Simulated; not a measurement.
# SbAs: optical response, part 2 of 4

This session takes SbAs and sets out to find the equilibrium cell, tighten the relaxation for response calculations, derive Seebeck coefficients and conductivity over τ and get the dielectric function.

DFT PBE+D3(BJ), scalar-relativistic, plane waves, PAW. Earlier steps stand in the parts before.

**3. The relaxation**

Input file input.yaml:

```yaml
crystal:
  lattice:
    - [2.0327141219, 1.1735880455, 3.7165943]
    - [-2.0327141219, 1.1735880455, 3.7165943]
    - [0.0, -2.3471760909, 3.7165943]
  atoms:
    - { symbol: Sb, position: [0.22909841, 0.22909841, 0.22909841] }
    - { symbol: As, position: [0.77089959, 0.77089959, 0.77089959] }
basis:
  ecutwfc: 420
kpoints:
  mp_grid: { grid: [12, 12, 12] }
hamiltonian:
  xc: pbe
  dispersion: d3bj
scf:
  occupations: { method: gaussian, width: 0.1 }
output:
  forces: true
  stress: true
  eigenvalues: true
  write_density: true
  write_potential: true
  elf: true
  volumetric_format: npy
relax:
  adjacent_minimum: "off"
  f_tol: 0.005
  max_steps: 80
  cell: { stress_tol: 0.05 }
```

Run with:

```sh
$ dft run input.yaml --threads 2 --pin off --max-ram 5120MiB --backend cpu --events-out ev --progress --plain --runs-dir out
```

The log of the run:

```text
Warning: RAYON_NUM_THREADS=2 ignored (pool sized by the plan → 2); use --threads N
Engine: dft, aarch64-unknown-linux-gnu
Pseudopotentials: kind: paw
Pseudopotential: Sb, paw, valence charge 15, recommended cutoff 420 eV (normal), Sb.paw
Pseudopotential: As, paw, valence charge 15, recommended cutoff 420 eV (normal), As.paw
Functional definition: PBE
  parameter kappa = 0.804
  parameter beta = 0.06672455060314922
  exchange = pbe_x(kappa = kappa, mu = beta*pi^2/3)
  correlation = pbe_c(beta = beta)
Crystal: 2 atoms, lattice volume = 53.197 Å³
Basis set: ecut = 420 eV, 1027 PW (Γ), exchange–correlation on 60×60×60 points (8 copies of the dense FFT grid, shifted against one another)
Bands: 19, of which v1, the nominal top of the filled ones, is band 15 counted from 1 (14 counted from 0)
Symmetry: 6 space group operations
Space group: R3m (ITA 160), of the structure as read, at distance tolerance 3.8e-5 Å
k-points: 189 of 1728 (time reversal used)
Non-local potential: Sb, projectors of the file, l = 0: 2, l = 1: 2, l = 2: 2, l = 3: 2
Non-local potential: As, projectors of the file, l = 0: 2, l = 1: 2, l = 2: 3, l = 3: 1
PAW form: soft (Blöchl's): semilocal exchange-correlation on the pseudo side does not see the compensation charge
PAW one-centre angular grid: Sb, 590 points (default); XC on 64 Gauss nodes
PAW one-centre angular grid: As, 590 points (default); XC on 64 Gauss nodes
Initial density: superposition of atomic densities (neutral atoms: chi_scale 0, normalization atom), corrected by the library's trained network
Initial wavefunctions: pseudopotential atomic-orbital guess
Functional: x = pbe(κ = 0.804, μ = 0.2195149727645171), c = pbe(β = 0.06672455060314922)
SCF iter   1: F=—  HF=-11341.504444 eV  |F-HF|=—  |Δ(HF+E_count)|=         —  Δρ=2.11e-3  dr2=3.35e-3  ethr=1.77e-3  ⟨swp⟩=5.6  Hψ=17601  notcnv=0
preconditioner: auto → Kerker (q_TF=auto, 2.480 Å⁻¹)  [metal: Δε(μ)=0.018 eV  Ē_g=9.230 eV  σ=0.100 eV  W_gap=0.10  n_scr=14 (ndim 8)  ℏωp=16.1 eV  f_vac=0.006  D(μ)=0.21/eV (n_scr^D=0)]
SCF iter   2: F=—  HF=-11341.503013 eV  |F-HF|=—  |Δ(HF+E_count)|=   1.43e-3  Δρ=1.07e-3  dr2=7.56e-4  ethr=1.12e-5  ⟨swp⟩=2.6  Hψ=7712  notcnv=0
SCF iter   3: F=—  HF=-11341.503017 eV  |F-HF|=—  |Δ(HF+E_count)|=   3.86e-6  Δρ=2.88e-4  dr2=5.32e-5  ethr=2.52e-6  ⟨swp⟩=3.0  Hψ=6436  notcnv=0
SCF iter   4: F=—  HF=-11341.503007 eV  |F-HF|=—  |Δ(HF+E_count)|=   9.99e-6  Δρ=1.33e-4  dr2=1.35e-5  ethr=1.77e-7  ⟨swp⟩=2.0  Hψ=6428  notcnv=0
SCF iter   5: F=—  HF=-11341.503008 eV  |F-HF|=—  |Δ(HF+E_count)|=   9.44e-7  Δρ=5.68e-5  dr2=3.22e-6  ethr=4.49e-8  ⟨swp⟩=3.0  Hψ=6432  notcnv=0
SCF iter   6: F=—  HF=-11341.503008 eV  |F-HF|=—  |Δ(HF+E_count)|=   3.84e-7  Δρ=2.19e-5  dr2=3.87e-7  ethr=1.07e-8  ⟨swp⟩=2.0  Hψ=4628  notcnv=0
SCF iter   7: F=-11341.503008 eV  HF=-11341.503008 eV  |F-HF|=1.27e-9  |Δ(HF+E_count)|=   1.35e-7  Δρ=6.52e-6  dr2=3.24e-8  ethr=3.33e-10  ⟨swp⟩=9.8  Hψ=26373  notcnv=0
SCF 1 converged in 7 iterations: F = -11341.503008 eV  dr2 = 3.24e-8
relax step   1: F+E_penalty+E_count = -11341.50300819 eV  Δ(F+E_penalty+E_count) = +0.000e0 eV  max|allowed force component| = 1.713e-1 eV/Å  Δτ_max = 0.0000 Å  P = -1.505 GPa  Ω = 53.197 Å³  (7 SCF iters, dr2 threshold 1.00e-7 eV, accepted)
Crystal: 2 atoms, lattice volume = 48.628 Å³
Basis set: ecut = 420 eV, 941 PW (Γ), exchange–correlation on 60×60×60 points (8 copies of the dense FFT grid, shifted against one another)
Initial density: handed on by an earlier stage of this run
Initial wavefunctions: those handed on with the density
iter 1 solved again at ethr=2.44e-5 eV; its pass at ethr=3.10e-3 eV (dr2=7.31e-3 eV) is discarded
SCF iter   1: F=—  HF=-11341.518442 eV  |F-HF|=—  |Δ(HF+E_count)|=         —  Δρ=4.78e-3  dr2=7.29e-3  ethr=2.44e-5  ⟨swp⟩=2.0  Hψ=21836  notcnv=0
preconditioner: auto → Kerker (q_TF=auto, 2.517 Å⁻¹)  [metal: Δε(μ)=0.048 eV  Ē_g=9.561 eV  σ=0.100 eV  W_gap=0.26  n_scr=14 (ndim 8)  ℏωp=16.8 eV  f_vac=0.000  D(μ)=0.34/eV (n_scr^D=0)]
SCF iter   2: F=—  HF=-11341.517666 eV  |F-HF|=—  |Δ(HF+E_count)|=   7.77e-4  Δρ=2.82e-3  dr2=2.61e-3  ethr=2.43e-5  ⟨swp⟩=1.0  Hψ=3591  notcnv=0
SCF iter   3: F=—  HF=-11341.517521 eV  |F-HF|=—  |Δ(HF+E_count)|=   1.45e-4  Δρ=3.53e-4  dr2=7.02e-5  ethr=8.70e-6  ⟨swp⟩=3.0  Hψ=6431  notcnv=0
SCF iter   4: F=—  HF=-11341.517543 eV  |F-HF|=—  |Δ(HF+E_count)|=   2.17e-5  Δρ=1.27e-4  dr2=1.16e-5  ethr=2.34e-7  ⟨swp⟩=2.0  Hψ=6421  notcnv=0
SCF iter   5: F=—  HF=-11341.517541 eV  |F-HF|=—  |Δ(HF+E_count)|=   1.61e-6  Δρ=5.64e-5  dr2=2.66e-6  ethr=3.88e-8  ⟨swp⟩=2.0  Hψ=6428  notcnv=0
SCF iter   6: F=—  HF=-11341.517542 eV  |F-HF|=—  |Δ(HF+E_count)|=   1.13e-6  Δρ=2.49e-5  dr2=4.97e-7  ethr=8.86e-9  ⟨swp⟩=2.0  Hψ=6428  notcnv=0
SCF iter   7: F=-11341.517542 eV  HF=-11341.517542 eV  |F-HF|=4.64e-9  |Δ(HF+E_count)|=   1.78e-7  Δρ=7.60e-6  dr2=4.68e-8  ethr=6.67e-10  ⟨swp⟩=9.4  Hψ=25403  notcnv=0
SCF 2 converged in 7 iterations: F = -11341.517542 eV  dr2 = 4.68e-8
relax step   2: F+E_penalty+E_count = -11341.51754229 eV  Δ(F+E_penalty+E_count) = -1.453e-2 eV  max|allowed force component| = 1.324e-1 eV/Å  Δτ_max = 0.0801 Å  P = +1.423 GPa  Ω = 48.628 Å³  energy of the carried Pulay correction = +8.717e-4 eV  (7 SCF iters, dr2 threshold 2.00e-7 eV, accepted)
Crystal: 2 atoms, lattice volume = 50.185 Å³
Basis set: ecut = 420 eV, 977 PW (Γ), exchange–correlation on 60×60×60 points (8 copies of the dense FFT grid, shifted against one another)
iter 1 solved again at ethr=2.83e-6 eV; its pass at ethr=3.10e-3 eV (dr2=8.49e-4 eV) is discarded
SCF iter   1: F=—  HF=-11341.534002 eV  |F-HF|=—  |Δ(HF+E_count)|=         —  Δρ=1.60e-3  dr2=9.33e-4  ethr=2.83e-6  ⟨swp⟩=2.0  Hψ=24161  notcnv=0
preconditioner: auto → Kerker (q_TF=auto, 2.504 Å⁻¹)  [metal: Δε(μ)=0.041 eV  Ē_g=9.438 eV  σ=0.100 eV  W_gap=0.22  n_scr=14 (ndim 8)  ℏωp=16.6 eV  f_vac=0.002  D(μ)=0.23/eV (n_scr^D=0)]
SCF iter   2: F=—  HF=-11341.533940 eV  |F-HF|=—  |Δ(HF+E_count)|=   6.25e-5  Δρ=9.68e-4  dr2=3.55e-4  ethr=2.83e-6  ⟨swp⟩=1.0  Hψ=3591  notcnv=0
SCF iter   3: F=—  HF=-11341.533959 eV  |F-HF|=—  |Δ(HF+E_count)|=   1.98e-5  Δρ=1.44e-4  dr2=1.15e-5  ethr=1.18e-6  ⟨swp⟩=2.8  Hψ=6006  notcnv=0
SCF iter   4: F=—  HF=-11341.533963 eV  |F-HF|=—  |Δ(HF+E_count)|=   3.10e-6  Δρ=8.11e-5  dr2=4.06e-6  ethr=3.83e-8  ⟨swp⟩=2.0  Hψ=6419  notcnv=0
SCF iter   5: F=—  HF=-11341.533964 eV  |F-HF|=—  |Δ(HF+E_count)|=   1.86e-6  Δρ=3.24e-5  dr2=7.53e-7  ethr=1.35e-8  ⟨swp⟩=2.8  Hψ=6359  notcnv=0
SCF iter   6: F=-11341.533965 eV  HF=-11341.533965 eV  |F-HF|=4.10e-8  |Δ(HF+E_count)|=   5.17e-7  Δρ=9.11e-6  dr2=6.85e-8  ethr=6.67e-10  ⟨swp⟩=10.0  Hψ=26911  notcnv=0
SCF 3 converged in 6 iterations: F = -11341.533965 eV  dr2 = 6.85e-8
relax step   3: F+E_penalty+E_count = -11341.53396492 eV  Δ(F+E_penalty+E_count) = -1.642e-2 eV  max|allowed force component| = 3.379e-2 eV/Å  Δτ_max = 0.0266 Å  P = -0.054 GPa  Ω = 50.185 Å³  energy of the carried Pulay correction = +5.659e-4 eV  (6 SCF iters, dr2 threshold 2.00e-7 eV, accepted)
Crystal: 2 atoms, lattice volume = 50.052 Å³
Basis set: ecut = 420 eV, 965 PW (Γ), exchange–correlation on 60×60×60 points (8 copies of the dense FFT grid, shifted against one another)
iter 1 solved again at ethr=3.97e-7 eV; its pass at ethr=3.10e-3 eV (dr2=1.19e-4 eV) is discarded
SCF iter   1: F=—  HF=-11341.535732 eV  |F-HF|=—  |Δ(HF+E_count)|=         —  Δρ=5.03e-4  dr2=1.21e-4  ethr=3.97e-7  ⟨swp⟩=3.0  Hψ=24813  notcnv=0
preconditioner: auto → none  [insulator: Δε(μ)=0.159 eV  Ē_g=9.454 eV  σ=0.100 eV  W_gap=0.70  n_scr=14 (ndim 8)  ℏωp=16.6 eV  f_vac=0.001  D(μ)=0.12/eV (n_scr^D=0)  ε∞_Penn≈4.1]
SCF iter   2: F=—  HF=-11341.535724 eV  |F-HF|=—  |Δ(HF+E_count)|=   8.03e-6  Δρ=2.48e-4  dr2=2.15e-5  ethr=3.97e-7  ⟨swp⟩=1.6  Hψ=3761  notcnv=0
SCF iter   3: F=—  HF=-11341.535729 eV  |F-HF|=—  |Δ(HF+E_count)|=   4.97e-6  Δρ=4.81e-5  dr2=8.50e-7  ethr=7.18e-8  ⟨swp⟩=2.8  Hψ=5465  notcnv=0
iter 4 did not close the SCF: its close was put off for the readings that it lacked (scf_convergence_deferred on its scf_iter line)
SCF iter   4: F=-11341.535729 eV  HF=-11341.535729 eV  |F-HF|=1.46e-8  |Δ(HF+E_count)|=   2.13e-7  Δρ=1.25e-5  dr2=7.06e-8  ethr=2.83e-9  ⟨swp⟩=2.1  Hψ=5278  notcnv=0
iter 5 did not close the SCF: its close was put off for the readings that it lacked (scf_convergence_deferred on its scf_iter line)
SCF iter   5: F=-11341.535729 eV  HF=-11341.535729 eV  |F-HF|=1.99e-9  |Δ(HF+E_count)|=   1.12e-8  Δρ=3.02e-6  dr2=3.69e-9  ethr=2.35e-10  ⟨swp⟩=2.0  Hψ=6328  notcnv=0
SCF iter   6: F=-11341.535729 eV  HF=-11341.535729 eV  |F-HF|=4.00e-11  |Δ(HF+E_count)|=  2.33e-10  Δρ=7.04e-7  dr2=2.02e-10  ethr=1.23e-11  ⟨swp⟩=5.1  Hψ=22095  notcnv=0
SCF 4 converged in 6 iterations: F = -11341.535729 eV  dr2 = 2.02e-10
relax step   4: F+E_penalty+E_count = -11341.53572879 eV  Δ(F+E_penalty+E_count) = -1.764e-3 eV  max|allowed force component| = 2.908e-2 eV/Å  Δτ_max = 0.0016 Å  P = +0.027 GPa  Ω = 50.052 Å³  energy of the carried Pulay correction = +5.917e-4 eV  (6 SCF iters, dr2 threshold 2.00e-7 eV, accepted)
Crystal: 2 atoms, lattice volume = 50.005 Å³
iter 1 solved again at ethr=3.37e-8 eV; its pass at ethr=3.10e-3 eV (dr2=1.01e-5 eV) is discarded
SCF iter   1: F=—  HF=-11341.535831 eV  |F-HF|=—  |Δ(HF+E_count)|=         —  Δρ=1.66e-4  dr2=1.06e-5  ethr=3.37e-8  ⟨swp⟩=3.0  Hψ=20503  notcnv=0
preconditioner: auto → none  [insulator: Δε(μ)=0.162 eV  Ē_g=9.454 eV  σ=0.100 eV  W_gap=0.72  n_scr=14 (ndim 8)  ℏωp=16.6 eV  f_vac=0.001  D(μ)=0.13/eV (n_scr^D=0)  ε∞_Penn≈4.1]
SCF iter   2: F=—  HF=-11341.535828 eV  |F-HF|=—  |Δ(HF+E_count)|=   2.57e-6  Δρ=7.59e-5  dr2=1.54e-6  ethr=3.37e-8  ⟨swp⟩=2.1  Hψ=4334  notcnv=0
SCF iter   3: F=—  HF=-11341.535828 eV  |F-HF|=—  |Δ(HF+E_count)|=   3.29e-8  Δρ=1.87e-5  dr2=1.27e-7  ethr=5.15e-9  ⟨swp⟩=2.4  Hψ=5539  notcnv=0
iter 4 did not close the SCF: its close was put off for the readings that it lacked (scf_convergence_deferred on its scf_iter line)
SCF iter   4: F=-11341.535828 eV  HF=-11341.535828 eV  |F-HF|=6.80e-10  |Δ(HF+E_count)|=   7.08e-9  Δρ=3.65e-6  dr2=5.36e-9  ethr=4.22e-10  ⟨swp⟩=2.0  Hψ=5102  notcnv=0
iter 5 did not close the SCF: its close was put off for the readings that it lacked (scf_convergence_deferred on its scf_iter line)
SCF iter   5: F=-11341.535828 eV  HF=-11341.535828 eV  |F-HF|=5.09e-11  |Δ(HF+E_count)|=   1.11e-9  Δρ=7.84e-7  dr2=1.93e-10  ethr=1.79e-11  ⟨swp⟩=2.0  Hψ=6431  notcnv=0
SCF iter   6: F=-11341.535828 eV  HF=-11341.535828 eV  |F-HF|=3.64e-12  |Δ(HF+E_count)|=  5.09e-11  Δρ=2.15e-7  dr2=1.97e-11  ethr=1.00e-12  ⟨swp⟩=4.1  Hψ=19318  notcnv=0
SCF 5 converged in 6 iterations: F = -11341.535828 eV  dr2 = 1.97e-11
relax step   5: F+E_penalty+E_count = -11341.53582815 eV  Δ(F+E_penalty+E_count) = -9.936e-5 eV  max|allowed force component| = 2.155e-3 eV/Å  Δτ_max = 0.0030 Å  P = +0.008 GPa  Ω = 50.005 Å³  energy of the carried Pulay correction = +6.008e-4 eV  (6 SCF iters, accepted)
Initial wavefunctions: pseudopotential atomic-orbital guess (no wavefunctions were taken with the density)
iter 1 solved again at ethr=2.18e-7 eV; its pass at ethr=3.10e-3 eV (dr2=6.54e-5 eV) is discarded
SCF iter   1: F=—  HF=-11341.535250 eV  |F-HF|=—  |Δ(HF+E_count)|=         —  Δρ=5.82e-5  dr2=2.25e-7  ethr=2.18e-7  ⟨swp⟩=2.7  Hψ=25981  notcnv=0
SCF iter   2: F=—  HF=-11341.535251 eV  |F-HF|=—  |Δ(HF+E_count)|=   4.13e-7  Δρ=3.03e-5  dr2=7.33e-8  ethr=7.48e-10  ⟨swp⟩=2.0  Hψ=6429  notcnv=0
SCF iter   3: F=—  HF=-11341.535251 eV  |F-HF|=—  |Δ(HF+E_count)|=   2.00e-7  Δρ=8.04e-6  dr2=4.53e-9  ethr=2.44e-10  ⟨swp⟩=2.0  Hψ=4537  notcnv=0
SCF iter   4: F=—  HF=-11341.535251 eV  |F-HF|=—  |Δ(HF+E_count)|=   1.78e-8  Δρ=9.88e-7  dr2=2.01e-10  ethr=1.51e-11  ⟨swp⟩=2.0  Hψ=6427  notcnv=0
iter 5 did not close the SCF: its close was put off for the readings that it lacked (scf_convergence_deferred on its scf_iter line)
SCF iter   5: F=-11341.535251 eV  HF=-11341.535251 eV  |F-HF|=7.28e-12  |Δ(HF+E_count)|=  2.02e-10  Δρ=1.70e-7  dr2=1.48e-11  ethr=1.00e-12  ⟨swp⟩=3.0  Hψ=5523  notcnv=0
SCF iter   6: F=-11341.535251 eV  HF=-11341.535251 eV  |F-HF|=7.28e-12  |Δ(HF+E_count)|=    0.00e0  Δρ=3.01e-8  dr2=3.43e-13  ethr=1.00e-12  ⟨swp⟩=4.8  Hψ=14626  notcnv=0
SCF 6 converged in 6 iterations: F = -11341.535251 eV  dr2 = 3.43e-13
relax step   6: F+E_penalty+E_count = -11341.53525112 eV  Δ(F+E_penalty+E_count) = +5.770e-4 eV  max|allowed force component| = 2.192e-3 eV/Å  Δτ_max = 0.0000 Å  P = +0.007 GPa  Ω = 50.005 Å³  stress off target by 1.25e-2 GPa  SCF on the basis re-selected at this cell (its energy is not comparable with the rows above)  (6 SCF iters)
basis re-selected at this cell: Δ(F+E_penalty+E_count) = +5.770e-4 eV, ΔP = -0.001 GPa vs the last step (what re-selecting the basis moved, of the pressure what is left beyond the Pulay correction that the steps carried, after the strain that the cell walked since its last selection, with what the two solves' SCF thresholds leave and, on support functions, any second-order correction that the steps lacked; it is no measure of the basis error at this ecutwfc). This SCF's stress stands 1.25e-2 GPa from its target on what of the cell is left free (relax.cell.stress_tol is 5.00e-2 GPa) and its largest allowed force component is 2.19e-3 eV/Å (relax.f_tol is 5.00e-3 eV/Å): within both
SCF converged after 6 iterations
Free energy (F): -11341.535251 eV
Harris-Foulkes:  -11341.535251 eV  (|F-HF|=7.28e-12)
Internal energy: -11341.534596 eV  (E = F + TS)
E sigma→0 (E₀):  -11341.534924 eV
Entropy (-TS):   -0.000655 eV (-0.328 meV/atom)
Fermi energy:    10.800850 eV
--- Per-component energies (eV) ---
  E_band       = -388.989290
  E_kinetic    = 309.952887
  E_local      = -3220.281651  (includes V_loc(G=0)·N_el)
  E_nonlocal   = -308.683417
  E_hartree    = 1633.467081
  E_xc         = -218.050117
  E_vxc        = -175.967471  (∫ρ·V_xc dr)
  E_paw        = -6409.694388  (= ΣΔE_a)
  E_vpaw       = -260.943811  (= ΣTr[D̂ρ^β])
  E_aug_tail   = 0.000006  (compensation charges beyond the density's cutoff)
  E_ewald      = -3127.322975
  E_disp       = -0.922023  (pairwise vdW)
  E_smearing   = -0.000655  (= −TS)
  E_closure    = -0.000000  (closes the sum)
  Σ components = -11341.535251   (vs F -11341.535251, Δ=0.00e0)
--- Forces (eV/Å), atoms counted from 1 ---
  atom   1  Sb     0.00000000     0.00000000     0.00219249
  atom   2  As    -0.00000000    -0.00000000    -0.00219250
  max |Σ_I F_I| component: 8.64e-9 eV/Å
--- Stress (GPa, compression-positive) ---
        0.012495      -0.000000      -0.000000
        0.000000       0.012495      -0.000000
       -0.000000      -0.000000      -0.003913
  P = ⅓ Tr σ = 0.0070 GPa (0.070 kbar)
--- Band table (eV; the first three rows and the last of 189) ---
  k-point 0: bands = ["-25.1521", "-25.1521", "-25.1422", "-25.1422", "-25.1366", "-18.6430", "-18.6430", "-18.6185", "-18.6185", "-18.6125", "-3.0807", "5.6612", "8.6575", "8.8605", "8.8605", "13.2967", "13.9800", "13.9800", "16.5112"]
  k-point 1: bands = ["-25.1521", "-25.1520", "-25.1421", "-25.1421", "-25.1366", "-18.6432", "-18.6425", "-18.6188", "-18.6187", "-18.6121", "-2.9975", "5.2828", "8.6824", "8.8417", "9.0175", "13.2338", "13.7368", "13.7556", "16.1476"]
  k-point 2: bands = ["-25.1520", "-25.1518", "-25.1421", "-25.1420", "-25.1364", "-18.6436", "-18.6410", "-18.6194", "-18.6191", "-18.6110", "-2.7497", "4.3947", "8.6841", "8.7980", "9.3614", "12.9019", "13.1564", "13.1841", "15.9405"]
  k-point 188: bands = ["-25.1519", "-25.1519", "-25.1413", "-25.1413", "-25.1363", "-18.6453", "-18.6453", "-18.6152", "-18.6152", "-18.6106", "-1.3795", "1.1464", "9.3212", "9.3212", "10.2230", "11.0596", "11.0596", "12.0703", "18.6572"]
--- Relaxed structure (5 steps of the walk, 5 accepted, 1 SCFs on fresh bases) ---
  F+E_penalty+E_count = -11341.53525112 eV   max|allowed force component| = 2.192e-3 eV/Å   (the final SCF, on the basis selected at the relaxed cell)
  cell:  # Å, volume = 50.0051 Å³
    - [2.0295638505415368, 1.1717692354634048, 3.504434239855261]
    - [-2.0295638505415368, 1.1717692354634048, 3.504434239855261]
    - [1.5058760075933844e-33, -2.343538470879664, 3.504434239871025]
  atoms:
    - { symbol: Sb, position: [0.23402360948206463, 0.23402360948206463, 0.2340236094820646] }
    - { symbol: As, position: [0.7659743905179354, 0.7659743905179354, 0.7659743905179355] }
```

Wall time 55 s (2 threads of Arm Neoverse V2, shared host); peak memory 0.52 GiB.

Relaxation path:

```csv
step,E - E(step 1) (eV/cell),largest force component (eV/Å),pressure (GPa),volume (Å³)
1,0.0000,0.1713,-1.50,53.20
2,-0.0145,0.1324,1.42,48.63
3,-0.0310,0.0338,-0.05,50.18
4,-0.0327,0.0291,0.03,50.05
5,-0.0328,0.0022,0.01,50.01
6,-0.0322,0.0022,0.01,50.01
```

Step 1 is the start. Step 6 repeats the geometry before it on a plane-wave basis chosen anew for that cell, so its energy need not be comparable with the rows above.

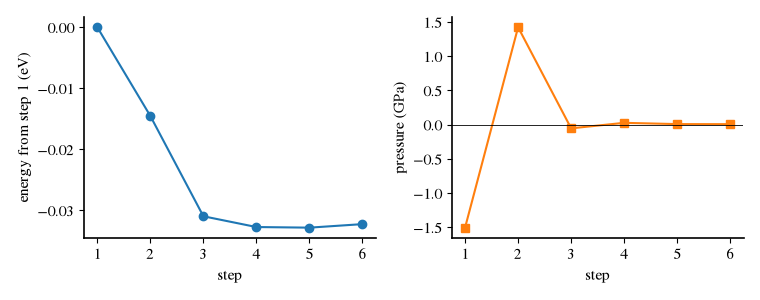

Energy and pressure along the relaxation.

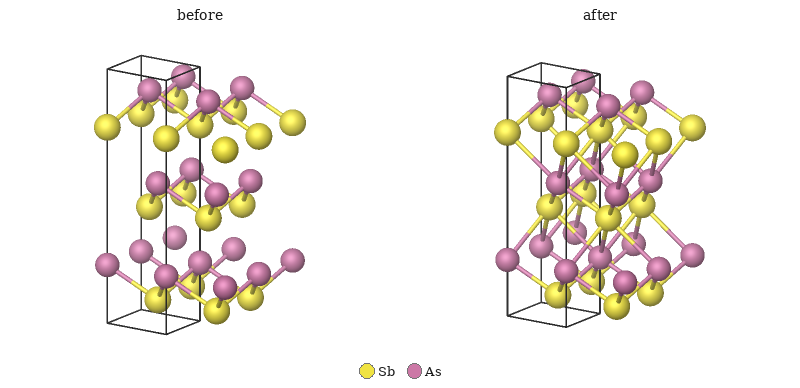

The structure before (left) and after (right) the relaxation, drawn at the same scale.

Lengths and angles in the start's conventional setting:

|  | before | after | change |
| --- | --- | --- | --- |
| a (Å) | 4.065 | 4.059 | -0.2 % |
| b (Å) | 4.065 | 4.059 | -0.2 % |
| c (Å) | 11.150 | 10.513 | -5.7 % |
| volume (Å³/atom) | 26.60 | 25.00 | -6.0 % |
| shortest distance (Å) | 2.729 | 2.738 | +0.3 % |
| space group (0.01 Å) | R3m | R3m | same |

Forces and stress were held to the start's 6 operations: a distortion of lower symmetry was not tested.

Axes a, b and c in the maps are those of this run's conventional cell (a, b, c = 4.059, 4.059, 10.513 Å).

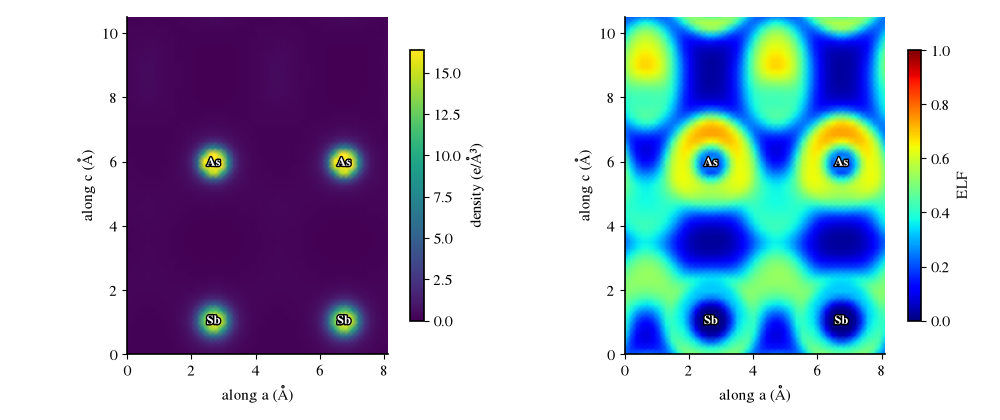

Density (left) and ELF (right) in a lattice plane of the grid's cell (edges 4.06 and 10.51 Å, at 0.333 of the third edge), which holds Sb and As. Only atoms in the plane are labelled; the density scale stops at 16.35 e/Å³. Both are smooth fields of the valence electrons: close to the nuclei they are not physical.

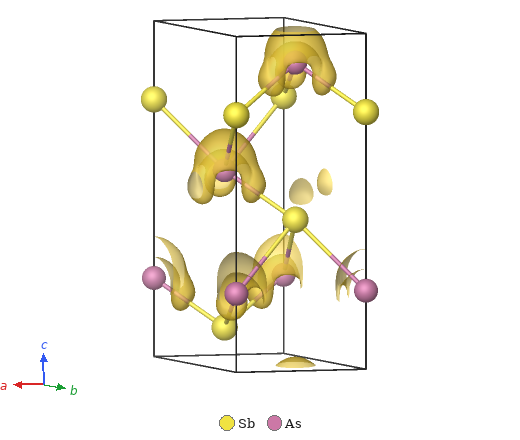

Surface of ELF = 0.64, drawn in one cell.

The highest ELF values outside the cores: 0.74 beside As, off the lines to its neighbours, 1.0 Å from As; 0.70 on the As–Sb line, 1.2 Å from As; 0.57 beside Sb, off the lines to its neighbours, 1.2 Å from Sb.

[end of part 2 of 4]
